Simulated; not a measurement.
**Two runs on CuAu₃**

System: CuAu₃ (Pm-3m, 4 atoms in the cell).
Method of the first run: DFT PBE, scalar-relativistic, plane waves, PAW, no spin polarisation.

The structure derives from an entry of the Crystallography Open Database. Text and figures count atoms from 1; the logs count them from 0 in places.

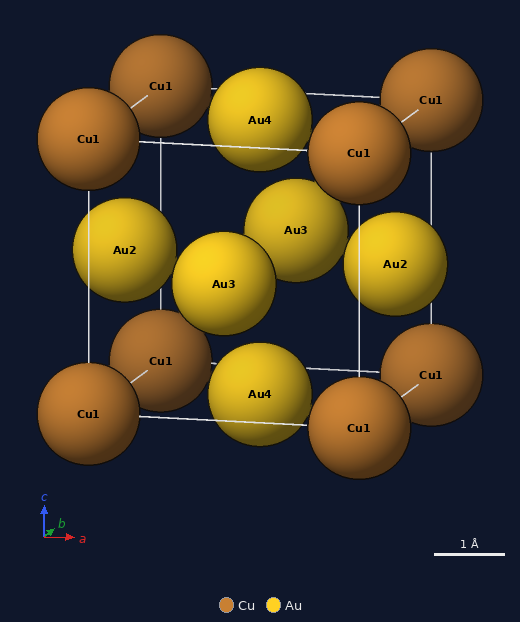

The input geometry (spheres-only view of the cell of the calculation, seen slightly off an axis; atoms are numbered from 1 in the order of the input).

**The input, the first run**
```yaml
crystal:
  lattice:
    - [4.0071566313, 0.0, 0.0]
    - [0.0, 4.0071566313, 0.0]
    - [0.0, 0.0, 4.0071566313]
  atoms:
    - { symbol: Cu, position: [0.0, 0.0, 0.0] }
    - { symbol: Au, position: [0.0, 0.5, 0.5] }
    - { symbol: Au, position: [0.5, 0.0, 0.5] }
    - { symbol: Au, position: [0.5, 0.5, 0.0] }
basis:
  ecutwfc: 420
kpoints:
  mp_grid: { grid: [10, 10, 10] }
hamiltonian:
  xc: pbe
scf:
  occupations: { method: gaussian, width: 0.1 }
output:
  forces: true
  stress: true
  eigenvalues: true
```

Launched with:
```bash
dft run input.yaml --threads 1 --pin off --max-ram 2560MiB --backend cpu --events-out ev --progress --plain --runs-dir out
```

Hardware: 1 thread of an Arm (aarch64) CPU, shared host.

**Output, shortened to warnings, some set-up lines, iterations and results (the first run)**
```
Basis set: ecut = 420 eV, 1237 PW (Γ), exchange–correlation on 54×54×54 points (8 copies of the dense FFT grid, shifted against one another)
Symmetry: 48 space group operations
k-points: 56 of 1000
Initial density: superposition of atomic densities (neutral atoms: chi_scale 0, normalization atom), corrected by the library's trained network
[...]
SCF iter   1: F=—  HF=-46073.215517 eV  |F-HF|=—  |Δ(HF+E_count)|=         —  Δρ=2.56e-3  dr2=2.63e-3  ethr=1.77e-3  ⟨swp⟩=5.9  Hψ=8539  notcnv=0  defer=43
SCF iter   2: F=—  HF=-46073.217422 eV  |F-HF|=—  |Δ(HF+E_count)|=   1.90e-3  Δρ=1.01e-3  dr2=3.41e-4  ethr=3.46e-6  ⟨swp⟩=2.0  Hψ=4737  notcnv=0  defer=52
SCF iter   3: F=—  HF=-46073.217628 eV  |F-HF|=—  |Δ(HF+E_count)|=   2.06e-4  Δρ=5.26e-4  dr2=1.57e-4  ethr=4.48e-7  ⟨swp⟩=2.5  Hψ=4206  notcnv=0  defer=52
SCF iter   4: F=—  HF=-46073.217648 eV  |F-HF|=—  |Δ(HF+E_count)|=   2.03e-5  Δρ=9.56e-5  dr2=6.57e-6  ethr=2.07e-7  ⟨swp⟩=2.0  Hψ=2688  notcnv=0  defer=52
SCF iter   5: F=—  HF=-46073.217656 eV  |F-HF|=—  |Δ(HF+E_count)|=   7.19e-6  Δρ=3.96e-5  dr2=5.87e-7  ethr=8.65e-9  ⟨swp⟩=2.1  Hψ=3971  notcnv=0  defer=52
SCF iter   6: F=-46073.217655 eV  HF=-46073.217655 eV  |F-HF|=1.04e-8  |Δ(HF+E_count)|=   5.48e-8  Δρ=6.83e-6  dr2=2.98e-8  ethr=1.32e-10  ⟨swp⟩=8.5  Hψ=10499  notcnv=0
SCF 1 converged in 6 iterations: F = -46073.217655 eV  dr2 = 2.98e-8
SCF converged after 6 iterations
Free energy (F): -46073.217655 eV
Harris-Foulkes:  -46073.217655 eV  (|F-HF|=1.04e-8)
Internal energy: -46073.210173 eV  (E = F + TS)
E sigma→0 (E₀):  -46073.213914 eV
Entropy (-TS):   -0.007483 eV (-1.871 meV/atom)
Fermi energy:    19.454288 eV
--- Per-component energies (eV) ---
  E_band       = -994.527550
  E_kinetic    = 2113.831326
  E_local      = -9458.320302  (includes V_loc(G=0)·N_el)
  E_nonlocal   = 619.086386
  E_hartree    = 4110.032963
  E_xc         = -773.167036
  E_vxc        = -940.770065  (∫ρ·V_xc dr)
  E_paw        = -30789.280967  (= ΣΔE_a)
  E_vpaw       = -1548.425632  (= ΣTr[D̂ρ^β])
  E_aug_tail   = 0.004826  (compensation charges beyond the density's cutoff)
  E_ewald      = -11895.397369
  E_smearing   = -0.007483  (= −TS)
  E_closure    = 0.000000  (closes the sum)
  Σ components = -46073.217655   (vs F -46073.217655, Δ=0.00e0)
--- Forces (eV/Å), atoms counted from 1 ---
  atom   1  Cu     0.00000000     0.00000000     0.00000000
  atom   2  Au     0.00000000    -0.00000000     0.00000000
  atom   3  Au    -0.00000000    -0.00000000     0.00000000
  atom   4  Au     0.00000000     0.00000000    -0.00000000
  max |Σ_I F_I| component: 7.97e-29 eV/Å
--- Stress (GPa, compression-positive) ---
        4.570858      -0.000000       0.000000
       -0.000000       4.570858       0.000000
        0.000000       0.000000       4.570858
  P = ⅓ Tr σ = 4.5709 GPa (45.709 kbar)
```

The input of the second run differs as follows (lines with − go, lines with + come):
```diff
-    - [4.0071566313, 0.0, 0.0]
-    - [0.0, 4.0071566313, 0.0]
-    - [0.0, 0.0, 4.0071566313]
+    - [3.8791802891, 0.0, 0.0]
+    - [0.0, 3.8791802891, 0.0]
+    - [0.0, 0.0, 3.8791802891]
```

Predict how the results change.

With the same functional and potentials, the second run lies 129.3 meV per atom higher. The pressure goes from 4.57 to 25.28 GPa. The volume per atom goes from 16.09 to 14.59 Å³. The number of SCF iterations is the same. The plane waves at Γ go from 1237 to 1189.

**Output, shortened to warnings, some set-up lines, iterations and results (the second run)**
```
Basis set: ecut = 420 eV, 1189 PW (Γ), exchange–correlation on 54×54×54 points (8 copies of the dense FFT grid, shifted against one another)
Symmetry: 48 space group operations
k-points: 56 of 1000
Initial density: superposition of atomic densities (neutral atoms: chi_scale 0, normalization atom), corrected by the library's trained network
[...]
SCF iter   1: F=—  HF=-46072.698553 eV  |F-HF|=—  |Δ(HF+E_count)|=         —  Δρ=2.73e-3  dr2=2.43e-3  ethr=1.77e-3  ⟨swp⟩=5.8  Hψ=8484  notcnv=0  defer=49
SCF iter   2: F=—  HF=-46072.700236 eV  |F-HF|=—  |Δ(HF+E_count)|=   1.68e-3  Δρ=1.16e-3  dr2=3.70e-4  ethr=3.20e-6  ⟨swp⟩=2.0  Hψ=4744  notcnv=0  defer=63
SCF iter   3: F=—  HF=-46072.700462 eV  |F-HF|=—  |Δ(HF+E_count)|=   2.27e-4  Δρ=6.12e-4  dr2=1.63e-4  ethr=4.87e-7  ⟨swp⟩=2.0  Hψ=3578  notcnv=0  defer=63
SCF iter   4: F=—  HF=-46072.700469 eV  |F-HF|=—  |Δ(HF+E_count)|=   6.12e-6  Δρ=9.98e-5  dr2=7.36e-6  ethr=2.15e-7  ⟨swp⟩=2.0  Hψ=2745  notcnv=0  defer=63
SCF iter   5: F=—  HF=-46072.700473 eV  |F-HF|=—  |Δ(HF+E_count)|=   4.94e-6  Δρ=3.38e-5  dr2=5.44e-7  ethr=9.69e-9  ⟨swp⟩=2.1  Hψ=3687  notcnv=0  defer=63
SCF iter   6: F=-46072.700473 eV  HF=-46072.700473 eV  |F-HF|=3.03e-8  |Δ(HF+E_count)|=   1.69e-7  Δρ=1.00e-5  dr2=7.54e-8  ethr=1.32e-10  ⟨swp⟩=8.4  Hψ=10734  notcnv=0
SCF 1 converged in 6 iterations: F = -46072.700473 eV  dr2 = 7.54e-8
SCF converged after 6 iterations
Free energy (F): -46072.700473 eV
Harris-Foulkes:  -46072.700473 eV  (|F-HF|=3.03e-8)
Internal energy: -46072.694549 eV  (E = F + TS)
E sigma→0 (E₀):  -46072.697511 eV
Entropy (-TS):   -0.005924 eV (-1.481 meV/atom)
Fermi energy:    22.156217 eV
--- Per-component energies (eV) ---
  E_band       = -822.914822
  E_kinetic    = 2122.411229
  E_local      = -8848.254346  (includes V_loc(G=0)·N_el)
  E_nonlocal   = 617.614798
  E_hartree    = 3889.054750
  E_xc         = -777.466708
  E_vxc        = -946.708262  (∫ρ·V_xc dr)
  E_paw        = -30788.225506  (= ΣΔE_a)
  E_vpaw       = -1546.085499  (= ΣTr[D̂ρ^β])
  E_aug_tail   = 0.004460  (compensation charges beyond the density's cutoff)
  E_ewald      = -12287.833227
  E_smearing   = -0.005924  (= −TS)
  E_closure    = 0.000000  (closes the sum)
  Σ components = -46072.700473   (vs F -46072.700473, Δ=0.00e0)
--- Forces (eV/Å), atoms counted from 1 ---
  atom   1  Cu     0.00000000     0.00000000    -0.00000000
  atom   2  Au     0.00000000     0.00000000     0.00000000
  atom   3  Au     0.00000000    -0.00000000     0.00000000
  atom   4  Au     0.00000000     0.00000000     0.00000000
  max |Σ_I F_I| component: 2.43e-28 eV/Å
--- Stress (GPa, compression-positive) ---
       25.275836       0.000000      -0.000000
       -0.000000      25.275836       0.000000
        0.000000       0.000000      25.275836
  P = ⅓ Tr σ = 25.2758 GPa (252.758 kbar)
```

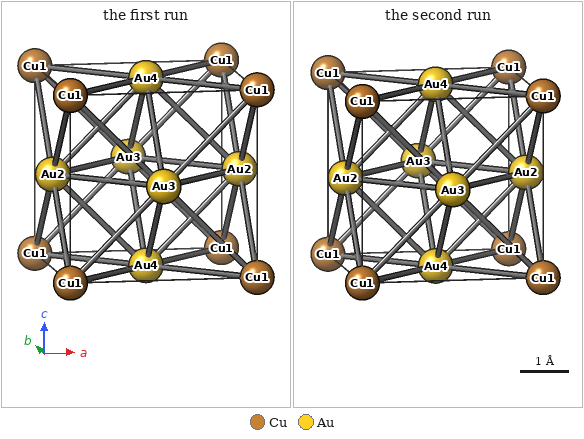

The two input geometries at one scale (ball-and-stick view of the cell of the calculation, seen slightly off an axis). No atom moves by more than 0.005 Å relative to the cell. Cell: a = b = c 4.007 → 3.879 Å (−3.2 %). Volume −9.3 %. Among the contacts that change: Cu1–Au2 2.833 → 2.743 Å, Au2–Au3 2.833 → 2.743 Å.

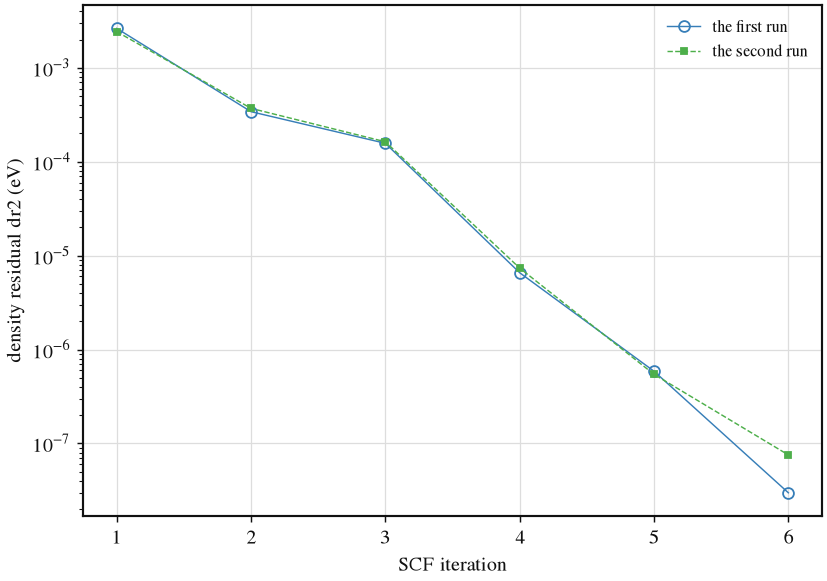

Convergence of the two runs: density residual dr2 against the SCF iteration. The first run takes 6 iterations in all, and the second run takes 6.

**The two runs side by side**

```tsv
quantity	the first run	the second run
outcome	converged	converged
free energy per atom (eV)	−11518.3044	−11518.1751
energy per atom, smearing taken to zero (eV)	−11518.3035	−11518.1744
gap on the mesh (eV)	0.00	0.00
pressure (GPa)	4.57	25.28
volume per atom (Å³)	16.09	14.59
largest force (eV/Å)	0.000	0.000
SCF iterations	6	6
irreducible k-points	56	56
plane waves at Γ	1237	1189
wall time (shared host)	8.6 s	7.5 s
```

For both runs: Spin–orbit coupling is left out, which matters for Au. For the second run: The cell is under a pressure of 25 GPa at this level, so it is not at its equilibrium volume.
